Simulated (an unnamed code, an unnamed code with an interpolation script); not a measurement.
## Settings in Wannier-interpolated G0W0: Na3P (P6_3/mmc)

How do the Wannier model and the GW settings move the interpolated bands of Na3P (P6_3/mmc)?

Calculated with the unnamed code; maximally localised Wannier functions, LDA, plane waves, PAW; PAW set soft_1.

**1. The starting structure**

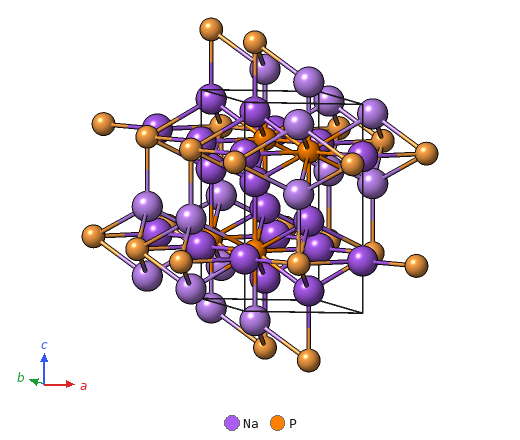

The cell as given, slightly off an axis (sodium purple, phosphorus orange). 1×2×1 cells are drawn. Some periodic images of atoms are drawn too.

Structure file:

```cif
data_structure
_symmetry_space_group_name_H-M 'P 1'
_symmetry_Int_Tables_number 1
_cell_length_a 4.9800
_cell_length_b 4.9800
_cell_length_c 8.7970
_cell_angle_alpha 90.000
_cell_angle_beta 90.000
_cell_angle_gamma 120.000
_cell_volume 188.94
loop_
_atom_site_label
_atom_site_type_symbol
_atom_site_fract_x
_atom_site_fract_y
_atom_site_fract_z
_atom_site_occupancy
Na1 Na 0.00000 0.00000 0.25000 1
Na2 Na 0.00000 0.00000 0.75000 1
Na3 Na 0.33333 0.66667 0.58300 1
Na4 Na 0.66667 0.33333 0.08300 1
Na5 Na 0.33333 0.66667 0.91700 1
Na6 Na 0.66667 0.33333 0.41700 1
P7 P 0.33333 0.66667 0.25000 1
P8 P 0.66667 0.33333 0.75000 1
```

The cell and positions come from the Crystallography Open Database and are kept as given unless a step says otherwise.

**2. Wannier model on 12×12×4**

Localised functions give a small Hamiltonian that interpolates between mesh points at no cost.

File input.yaml:

```yaml
crystal:
  lattice:
    - [4.98, 0.0, 0.0]
    - [-2.49, 4.3128065108, 0.0]
    - [0.0, 0.0, 8.797]
  atoms:
    - { symbol: Na, position: [0.0, 0.0, 0.25] }
    - { symbol: Na, position: [0.0, 0.0, 0.75] }
    - { symbol: Na, position: [0.3333333333, 0.6666666667, 0.583] }
    - { symbol: Na, position: [0.6666666667, 0.3333333333, 0.083] }
    - { symbol: Na, position: [0.3333333333, 0.6666666667, 0.917] }
    - { symbol: Na, position: [0.6666666667, 0.3333333333, 0.417] }
    - { symbol: P, position: [0.3333333333, 0.6666666667, 0.25] }
    - { symbol: P, position: [0.6666666667, 0.3333333333, 0.75] }
kpoints:
  mp_grid: { grid: [6, 6, 2] }
hamiltonian:
  xc: lda
  pseudopotentials: { kind: paw, paw: { folder: soft_1 }, xc_functional: pbe }
scf:
  occupations: { method: fixed }
  n_extra_bands: 100
output:
  wannier:
    kmesh: [12, 12, 4]
    projections: [{ species: Na, l: s, shell: 3 }, { species: P, l: p, shell: 3 }]
    minimise: true
    write_hr: true
    seedname: w
    conv_tol: 1.0e-06
    max_iter: 20000
    stability_check: false
    disentanglement:
      window: [0.5, 12.5]
      frozen_window: [0.5, 4.59]
      conv_tol: 1.0e-08
```

The run is started by

```console
$ dft run input.yaml --threads 2 --pin off --max-ram 92160MiB --backend cuda --events-out ev --progress --plain --runs-dir out --devices 1 --max-vram 13GiB
```

Numbers of over 12 decimals in the logs are rounded to 6 here.

What it wrote:

```text
scf.n_extra_bands = 100 over 32 filled bands (N_el = 64.0): the run solves 132 bands
GPUs: using 1 of 1 available (devices: 1).
Engine: dft, x86_64-unknown-linux-gnu
Pseudopotentials: kind: paw
Pseudopotential: Na, paw, valence charge 9, recommended cutoff 420 eV (normal), soft_1/Na.paw
Pseudopotential: P, paw, valence charge 5, recommended cutoff 420 eV (normal), soft_1/P.paw
Functional definition: SPW92
  exchange = slater_x
  correlation = pw_c
device memory: the entry about to start is reckoned to put 3.4 GiB on a device that reports 28.7 GiB free (of which the cap on the GPU budget leaves the run 13.0 GiB)
GPU FFT provider: cuFFT
GPU libraries: cuBLAS 13.8.2, cuFFT 12.4.0, cuSOLVER 12.3.4
Crystal: 8 atoms, lattice volume = 188.940 Å³
Basis set: ecut = 420 eV, 3695 PW (Γ)
Bands: 132, of which v1, the nominal top of the filled ones, is band 32 counted from 1 (31 counted from 0)
Symmetry: 24 space group operations
Space group: P63/mmc (ITA 194), of the structure as read, at distance tolerance 5.7e-5 Å
k-points: 14 of 72
Non-local potential: Na, projectors of the file, l = 0: 3, l = 1: 2, l = 2: 1
Non-local potential: P, projectors of the file, l = 0: 2, l = 1: 2, l = 2: 1
PAW form: soft (Blöchl's): semilocal exchange-correlation on the pseudo side does not see the compensation charge
PAW frozen core: Na, regenerated for the run's functional, and the local potential with it (the file was generated under x = pbe(κ = 0.804, μ = 0.219515), c = pbe(β = 0.066725))
PAW frozen core: P, regenerated for the run's functional, and the local potential with it (the file was generated under x = pbe(κ = 0.804, μ = 0.219515), c = pbe(β = 0.066725))
PAW one-centre angular grid: Na, 110 points (default); XC on 64 Gauss nodes
PAW one-centre angular grid: P, 110 points (default); XC on 64 Gauss nodes
Initial density: superposition of atomic densities (chi_scale 0.1, normalization cell, long waves kept (reshape's long-wave potential 0.00 eV rms))
Initial wavefunctions: pseudopotential atomic-orbital guess
GPU buffer pool allocated for 77760 grid points (all kernels)
GPU transforms: local potential and band sums: pruned to the plane-wave sphere, on 36×36×60
Functional: x = slater, c = lda
SCF iter   1: F=—  HF=-10254.810265 eV  |F-HF|=—  |Δ(HF+E_count)|=         —  Δρ=1.85e-2  dr2=1.30e0  ethr=3.10e-3  ⟨swp⟩=5.1  Hψ=6257  notcnv=0  defer=1348
preconditioner: auto → Resta (q_TF=auto, 2.278 Å⁻¹)  ε∞=1.2  [insulator: Δε(μ)=0.730 eV  Ē_g=22.528 eV  n_scr=36 (ndim 8)  ℏωp=10.8 eV  f_vac=0.000  ε∞_Penn≈1.2]
SCF iter   2: F=—  HF=-10254.509301 eV  |F-HF|=—  |Δ(HF+E_count)|=   3.01e-1  Δρ=9.27e-3  dr2=1.91e-1  ethr=2.03e-3  ⟨swp⟩=1.0  Hψ=2128  notcnv=0  defer=1326
SCF iter   3: F=—  HF=-10254.476570 eV  |F-HF|=—  |Δ(HF+E_count)|=   3.27e-2  Δρ=3.35e-3  dr2=4.44e-2  ethr=2.98e-4  ⟨swp⟩=2.0  Hψ=678  notcnv=0  defer=1372
SCF iter   4: F=—  HF=-10254.470265 eV  |F-HF|=—  |Δ(HF+E_count)|=   6.30e-3  Δρ=4.82e-4  dr2=3.97e-4  ethr=6.93e-5  ⟨swp⟩=2.0  Hψ=644  notcnv=0  defer=1372
SCF iter   5: F=—  HF=-10254.470128 eV  |F-HF|=—  |Δ(HF+E_count)|=   1.37e-4  Δρ=1.15e-4  dr2=2.15e-5  ethr=6.20e-7  ⟨swp⟩=2.9  Hψ=1000  notcnv=0  defer=1366
SCF iter   6: F=—  HF=-10254.470213 eV  |F-HF|=—  |Δ(HF+E_count)|=   8.51e-5  Δρ=1.24e-5  dr2=5.17e-7  ethr=3.35e-8  ⟨swp⟩=1.4  Hψ=1590  notcnv=0  defer=1346
SCF iter   7: F=-10254.470213 eV  HF=-10254.470213 eV  |F-HF|=8.23e-9  |Δ(HF+E_count)|=   3.75e-8  Δρ=1.97e-6  dr2=1.25e-8  ethr=1.56e-10  ⟨swp⟩=10.5  Hψ=13053  notcnv=0
SCF 1 converged in 7 iterations: F = -10254.470213 eV  dr2 = 1.25e-8
[...]
device memory: the entry about to start is reckoned to put 4.0 GiB (of the 4.1 GiB reckoned in all, the device holds 0.1 GiB already) on a device that reports 28.3 GiB free (of which the cap on the GPU budget leaves the run 12.9 GiB)
NSCF: frozen V_eff on 14 k-points
[...]
device memory: the entry about to start is reckoned to put 3.3 GiB on a device that reports 28.5 GiB free (of which the cap on the GPU budget leaves the run 13.0 GiB)
NSCF: frozen V_eff on 61 k-points
the Wannier pass solved 61 of the 576 points of its mesh, and has the states at the others by symmetry: states obtained by the crystal's operations at points that were solved too leave a residual of 4.51e-13 eV (read by the count's bands and the next), within 6.67e-6 eV
SCF converged after 7 iterations
Free energy (F): -10254.470213 eV
Harris-Foulkes:  -10254.470213 eV  (|F-HF|=8.23e-9)
Internal energy: -10254.470213 eV  (E = F + TS)
E sigma→0 (E₀):  -10254.470213 eV
Fermi energy:    2.859193 eV
--- Per-component energies (eV) ---
  E_band       = -1325.930560
  E_kinetic    = 813.346197
  E_local      = -9084.716557  (includes V_loc(G=0)·N_el)
  E_nonlocal   = 1741.238622
  E_hartree    = 3108.857433
  E_xc         = -359.786725
  E_vxc        = -402.959686  (∫ρ·V_xc dr)
  E_paw        = -2706.485654  (= ΣΔE_a)
  E_vpaw       = -610.554667  (= ΣTr[D̂ρ^β])
  E_aug_tail   = 0.000112  (compensation charges beyond the density's cutoff)
  E_ewald      = -3768.003683
  E_core_change = 1.080044  (= ΣΔE_core)
  E_smearing   = -0.000000  (= −TS)
  E_closure    = -0.000000  (closes the sum)
  Σ components = -10254.470213   (vs F -10254.470213, Δ=0.00e0)
--- Band table (eV; the first three rows and the last of 14) ---
  k-point 0: bands = [... 28 lower, 2.7299, 2.7299, 2.8592, 2.8592, 3.1911, 5.1436, 6.9705, 7.3696, ... 96 higher]
  k-point 1: bands = [... 28 lower, 2.7938, 2.7938, 2.7938, 2.7938, 4.6661, 4.6661, 6.8728, 6.8728, ... 96 higher]
  k-point 2: bands = [... 28 lower, 2.1584, 2.5857, 2.6842, 2.8096, 4.1497, 5.8010, 6.3531, 6.8723, ... 96 higher]
  k-point 13: bands = [... 28 lower, 1.4292, 1.4292, 2.4751, 2.4751, 5.5289, 5.5289, 5.7596, 5.7596, ... 96 higher]
Wannier search: line search 1 of at most 20000: gauge-dependent spread (as the search counts it) 6.3174674 Å², largest recent change 1.5e0 Å² against conv_tol 1.0e-6 Å², 0 stops escaped
```

Wall time 37 s (1 × NVIDIA H100 80GB HBM3 (shared by 6 runs) with 2 threads of AMD EPYC 7R13 (Zen 3), shared host); peak memory 2.3 GiB; 51 s of CPU time.

Reading the cycles: dr2 is the Hartree energy of the density residual (eV), the measure of convergence; HF is the Harris–Foulkes estimate of the energy, which meets the free energy F at convergence.

This step gave:

```yaml
gauge_invariant_spread: 47.75 Å²
diagonal_spread: 0.3191 Å²
off_diagonal_spread: 4.208 Å²
total_spread: 52.28 Å²
least_projectability: 0.1136
localisation_steps: 43
disentanglement_steps: 801
r_m_s_interpolation_error: 0.001528 eV
r_m_s_error_near_the_gap: 0.001494 eV
```

Near the gap the model misses directly solved bands by 1.5 meV r.m.s. and by 13 meV at most in the window tested. This tests the starting bands, not the corrections carried with them.

**3. Wannier model on 6×6×2**

Edit input.yaml of step 2 so:

```diff
@@ -24,3 +24,3 @@
   wannier:
-    kmesh: [12, 12, 4]
+    kmesh: [6, 6, 2]
     projections: [{ species: Na, l: s, shell: 3 }, { species: P, l: p, shell: 3 }]
```

What it wrote:

```text
[...]
GPUs: using 1 of 1 available (devices: 1).
[...]
GPU FFT provider: cuFFT
GPU libraries: cuBLAS 13.8.2, cuFFT 12.4.0, cuSOLVER 12.3.4
Crystal: 8 atoms, lattice volume = 188.940 Å³
Basis set: ecut = 420 eV, 3695 PW (Γ)
Bands: 132, of which v1, the nominal top of the filled ones, is band 32 counted from 1 (31 counted from 0)
Symmetry: 24 space group operations
[...]
k-points: 14 of 72
[...]
GPU buffer pool allocated for 77760 grid points (all kernels)
[...]
SCF iter   1: F=—  HF=-10254.810265 eV  |F-HF|=—  |Δ(HF+E_count)|=         —  Δρ=1.85e-2  dr2=1.30e0  ethr=3.10e-3  ⟨swp⟩=5.1  Hψ=6257  notcnv=0  defer=1348
[...]
SCF iter   7: F=-10254.470213 eV  HF=-10254.470213 eV  |F-HF|=8.23e-9  |Δ(HF+E_count)|=   3.75e-8  Δρ=1.97e-6  dr2=1.25e-8  ethr=1.56e-10  ⟨swp⟩=10.5  Hψ=13053  notcnv=0
SCF 1 converged in 7 iterations: F = -10254.470213 eV  dr2 = 1.25e-8
[...]
NSCF: frozen V_eff on 14 k-points
[...]
SCF converged after 7 iterations
Free energy (F): -10254.470213 eV
[...]
Internal energy: -10254.470213 eV  (E = F + TS)
E sigma→0 (E₀):  -10254.470213 eV
Fermi energy:    2.859193 eV
[...]
--- Band table (eV; the first three rows and the last of 14) ---
  k-point 0: bands = [... 28 lower, 2.7299, 2.7299, 2.8592, 2.8592, 3.1911, 5.1436, 6.9705, 7.3696, ... 96 higher]
  k-point 1: bands = [... 28 lower, 2.7938, 2.7938, 2.7938, 2.7938, 4.6661, 4.6661, 6.8728, 6.8728, ... 96 higher]
  k-point 2: bands = [... 28 lower, 2.1584, 2.5857, 2.6842, 2.8096, 4.1497, 5.8010, 6.3531, 6.8723, ... 96 higher]
  k-point 13: bands = [... 28 lower, 1.4292, 1.4292, 2.4751, 2.4751, 5.5289, 5.5289, 5.7596, 5.7596, ... 96 higher]
[...]
WARN: <dir> 8 periodic images of 8 elements of H(R) lie 4.88e-4 to 1.95e-3 Å beyond their element's nearest image, near the 9.77e-4 Å window within which an element is shared among its images; whether they share it moves the interpolated H(k) by 1.3e-3 eV (Frobenius norm, root mean square over the Brillouin zone); at the model's own mesh points H(k) does not change
```

Run time: 21 s. Hardware: 1 × NVIDIA H100 80GB HBM3 (shared by 6 runs) with 2 threads; peak memory 1.1 GiB.

Numbers from this step:

```
gauge-invariant spread     : 34.00 Å²
diagonal spread            : 0.04196 Å²
off-diagonal spread        : 1.261 Å²
total spread               : 35.30 Å²
least projectability       : 9.01e-6
localisation steps         : 1054
disentanglement steps      : 1493
r.m.s. interpolation error : 0.01784 eV
r.m.s. error near the gap  : 0.01852 eV
```

Near the gap the model misses directly solved bands by 18.5 meV r.m.s. and by 256 meV at most in the window tested. This tests the starting bands, not the corrections carried with them.

Frozen up to 1.73 eV; above it the model need not follow the bands. The electronic bands at the labelled points (eV, zero at the valence-band top; v1 is the highest filled band, c1 the lowest empty one):

| point | v4 | v3 | v2 | v1 | c1 | c2 | c3 | c4 |
| --- | --- | --- | --- | --- | --- | --- | --- | --- |
| Γ | -0.13 | -0.13 | 0.00 | 0.00 | 0.33 | 2.87 | 4.41 | 4.75 |
| M | -1.13 | -0.60 | -0.58 | -0.24 | 2.82 | 3.14 | 3.25 | 4.74 |
| K | -1.47 | -1.03 | -0.78 | -0.78 | 1.97 | 3.98 | 4.14 | 4.17 |
| Γ | -0.13 | -0.13 | 0.00 | 0.00 | 0.33 | 2.87 | 4.41 | 4.75 |
| A | -0.07 | -0.07 | -0.07 | -0.07 | 2.15 | 2.15 | 4.34 | 4.34 |
| L | -0.58 | -0.58 | -0.42 | -0.42 | 2.19 | 2.19 | 4.72 | 4.72 |
| H | -1.43 | -1.43 | -0.38 | -0.38 | 2.88 | 2.88 | 4.16 | 4.17 |
| A | -0.07 | -0.07 | -0.07 | -0.07 | 2.15 | 2.15 | 4.34 | 4.34 |
| jump to L | -0.58 | -0.58 | -0.42 | -0.42 | 2.19 | 2.19 | 4.72 | 4.72 |
| M | -1.13 | -0.60 | -0.58 | -0.24 | 2.82 | 3.14 | 3.25 | 4.74 |
| jump to H | -1.43 | -1.43 | -0.38 | -0.38 | 2.88 | 2.88 | 4.16 | 4.17 |
| K | -1.47 | -1.03 | -0.78 | -0.78 | 1.97 | 3.98 | 4.14 | 4.17 |

The same for Kohn-Sham, solved directly:

| point | v4 | v3 | v2 | v1 | c1 | c2 | c3 | c4 |
| --- | --- | --- | --- | --- | --- | --- | --- | --- |
| Γ | -0.13 | -0.13 | 0.00 | 0.00 | 0.33 | 2.28 | 4.11 | 4.51 |
| M | -1.13 | -0.60 | -0.58 | -0.24 | 2.06 | 2.29 | 2.61 | 4.31 |
| K | -1.47 | -1.03 | -0.78 | -0.78 | 1.75 | 3.52 | 4.11 | 4.11 |
| Γ | -0.13 | -0.13 | 0.00 | 0.00 | 0.33 | 2.28 | 4.11 | 4.51 |
| A | -0.07 | -0.07 | -0.07 | -0.07 | 1.81 | 1.81 | 4.01 | 4.01 |
| L | -0.58 | -0.58 | -0.42 | -0.42 | 1.75 | 1.75 | 3.62 | 3.62 |
| H | -1.43 | -1.43 | -0.38 | -0.38 | 2.67 | 2.67 | 2.90 | 2.90 |
| A | -0.07 | -0.07 | -0.07 | -0.07 | 1.81 | 1.81 | 4.01 | 4.01 |
| L | -0.58 | -0.58 | -0.42 | -0.42 | 1.75 | 1.75 | 3.62 | 3.62 |
| M | -1.13 | -0.60 | -0.58 | -0.24 | 2.06 | 2.29 | 2.61 | 4.31 |
| H | -1.43 | -1.43 | -0.38 | -0.38 | 2.67 | 2.67 | 2.90 | 2.90 |
| K | -1.47 | -1.03 | -0.78 | -0.78 | 1.75 | 3.52 | 4.11 | 4.11 |

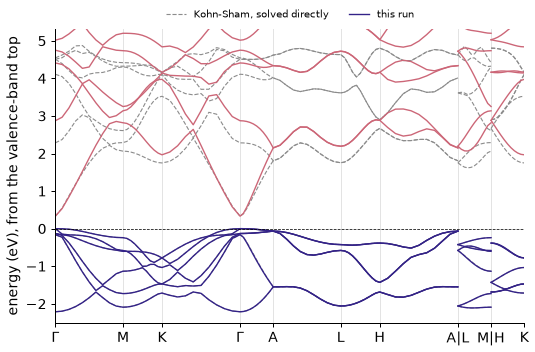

Electronic bands along the path; lines of filled and empty bands in two colours; dashed: Kohn-Sham, solved directly.

**4. A faulty Wannier input**

Edit input.yaml of step 3 so:

```diff
@@ -33,4 +33,4 @@
     disentanglement:
-      window: [0.5, 12.5]
-      frozen_window: [0.5, 4.59]
+      window: [0.5, 3.19]
+      frozen_window: [0.5, 2.99]
       conv_tol: 1.0e-08
```

What it wrote:

```text
scf.n_extra_bands = 100 over 32 filled bands (N_el = 64.0): the run solves 132 bands
GPUs: using 1 of 1 available (devices: 1).
Engine: dft, x86_64-unknown-linux-gnu
Pseudopotentials: kind: paw
Pseudopotential: Na, paw, valence charge 9, recommended cutoff 420 eV (normal), soft_1/Na.paw
Pseudopotential: P, paw, valence charge 5, recommended cutoff 420 eV (normal), soft_1/P.paw
Functional definition: SPW92
  exchange = slater_x
  correlation = pw_c
device memory: the entry about to start is reckoned to put 3.4 GiB on a device that reports 60.7 GiB free (of which the cap on the GPU budget leaves the run 13.0 GiB)
GPU FFT provider: cuFFT
GPU libraries: cuBLAS 13.8.2, cuFFT 12.4.0, cuSOLVER 12.3.4
Crystal: 8 atoms, lattice volume = 188.940 Å³
Basis set: ecut = 420 eV, 3695 PW (Γ)
Bands: 132, of which v1, the nominal top of the filled ones, is band 32 counted from 1 (31 counted from 0)
Symmetry: 24 space group operations
Space group: P63/mmc (ITA 194), of the structure as read, at distance tolerance 5.7e-5 Å
k-points: 14 of 72
Non-local potential: Na, projectors of the file, l = 0: 3, l = 1: 2, l = 2: 1
Non-local potential: P, projectors of the file, l = 0: 2, l = 1: 2, l = 2: 1
PAW form: soft (Blöchl's): semilocal exchange-correlation on the pseudo side does not see the compensation charge
PAW frozen core: Na, regenerated for the run's functional, and the local potential with it (the file was generated under x = pbe(κ = 0.804, μ = 0.219515), c = pbe(β = 0.066725))
[...]
NSCF: frozen V_eff on 14 k-points
[...]
device memory: the entry about to start is reckoned to put 2.8 GiB on a device that reports 58.4 GiB free (of which the cap on the GPU budget leaves the run 13.0 GiB)
NSCF: frozen V_eff on 18 k-points
the Wannier pass solved 18 of the 72 points of its mesh, and has the states at the others by symmetry: states obtained by the crystal's operations at points that were solved too leave a residual of 4.42e-13 eV (read by the count's bands and the next), within 8.33e-6 eV
SCF converged after 7 iterations
Free energy (F): -10254.470213 eV
Harris-Foulkes:  -10254.470213 eV  (|F-HF|=8.23e-9)
Internal energy: -10254.470213 eV  (E = F + TS)
E sigma→0 (E₀):  -10254.470213 eV
Fermi energy:    2.859193 eV
--- Per-component energies (eV) ---
  E_band       = -1325.930560
  E_kinetic    = 813.346197
  E_local      = -9084.716557  (includes V_loc(G=0)·N_el)
  E_nonlocal   = 1741.238622
  E_hartree    = 3108.857433
  E_xc         = -359.786725
  E_vxc        = -402.959686  (∫ρ·V_xc dr)
  E_paw        = -2706.485654  (= ΣΔE_a)
  E_vpaw       = -610.554667  (= ΣTr[D̂ρ^β])
  E_aug_tail   = 0.000112  (compensation charges beyond the density's cutoff)
  E_ewald      = -3768.003683
  E_core_change = 1.080044  (= ΣΔE_core)
  E_smearing   = -0.000000  (= −TS)
  E_closure    = -0.000000  (closes the sum)
  Σ components = -10254.470213   (vs F -10254.470213, Δ=0.00e0)
--- Band table (eV; the first three rows and the last of 14) ---
  k-point 0: bands = [... 28 lower, 2.7299, 2.7299, 2.8592, 2.8592, 3.1911, 5.1436, 6.9705, 7.3696, ... 96 higher]
  k-point 1: bands = [... 28 lower, 2.7938, 2.7938, 2.7938, 2.7938, 4.6661, 4.6661, 6.8728, 6.8728, ... 96 higher]
  k-point 2: bands = [... 28 lower, 2.1584, 2.5857, 2.6842, 2.8096, 4.1497, 5.8010, 6.3531, 6.8723, ... 96 higher]
  k-point 13: bands = [... 28 lower, 1.4292, 1.4292, 2.4751, 2.4751, 5.5289, 5.5289, 5.7596, 5.7596, ... 96 higher]
```

It took 13 s on 1 × NVIDIA H100 80GB HBM3 (shared by 6 runs) with 2 threads; peak memory 1.1 GiB.

The self-consistent loop converged; the step after it was not made. The program's words: output.wannier: at mesh point 0 (counted from 0) output.wannier.disentanglement.window holds 6 states for 12 functions, beside 0 of inner shells that are left out. Raise the window's top, and output.wannier.disentanglement.top_band where it is typed. No Wannier file is written

The fault put into this input: an outer window with too few states.

**5. G0W0: 6×6×2 mesh, 788 empty bands, screening to 150 eV, PAW set soft_1 files**

G0W0 replaces the xc potential by the self-energy, built once from these orbitals. Only a window of levels is corrected, while the sums run over the empty bands that the input names.

This step: G0W0 on LDA, plane waves, PAW; PAW set soft_1.

input.yaml, the sections that differ from step 4:

```yaml
scf:
  occupations: { method: fixed }
gw:
  n_empty_bands: 788
  ecut_chi: 150.0
  qp_bands: [v6, c2]
  screening: { model: contour_deformation }
# crystal, kpoints, hamiltonian: as in step 4
# output: removed
```

What it wrote:

```text
GPUs: using 1 of 1 available (devices: 1).
[...]
GPU FFT provider: cuFFT
GPU libraries: cuBLAS 13.8.2, cuFFT 12.4.0, cuSOLVER 12.3.4
Crystal: 8 atoms, lattice volume = 188.940 Å³
Basis set: ecut = 420 eV, 3695 PW (Γ)
Bands: 40, of which v1, the nominal top of the filled ones, is band 32 counted from 1 (31 counted from 0)
Symmetry: 24 space group operations
[...]
k-points: 14 of 72
[...]
13    30      1.4292   -12.8842     2.0864   -10.4474  0.5978     1.0481     1.0788  root ?
    13    31      2.4752   -13.8862     1.6671   -11.8153  0.6319     2.0326     2.0715  root
    13    32      2.4752   -13.8862     1.6671   -11.8153  0.6319     2.0326     2.0715  root
    13    33      5.5290    -4.3110    -3.6402    -8.0382  0.6588     5.6170     5.6159  root
    13    34      5.5290    -4.3110    -3.6402    -8.0382  0.6588     5.6170     5.6159  root
[key lines of the parts left out:]
SCF converged after 8 iterations
Free energy (F): -10254.470213 eV
Fermi energy:    2.859227 eV
```

Run time: 3.2 min. Hardware: 1 × NVIDIA H100 80GB HBM3 (shared by 6 runs) with 2 threads; peak memory 2.3 GiB.

The G0W0 gap on the mesh is 0.891 eV.

[end of part 1 of 2]

[Paths, hosts, dates, memory and timing lines, banners, echoed tables and standing remarks are left out of the program output.]

[Logs are printed without paths, hosts, clocks, repeated set-up lines and the standing remarks that a program may print on its own settings, such as how far it seeks lower states.]

[Runs of the session that timed out or met a known fault of the program may be left out.]

[Hosts, paths, dates, database ids (printed as entryN), source tags and the programs' standing remarks are cut or masked in the printed files.]
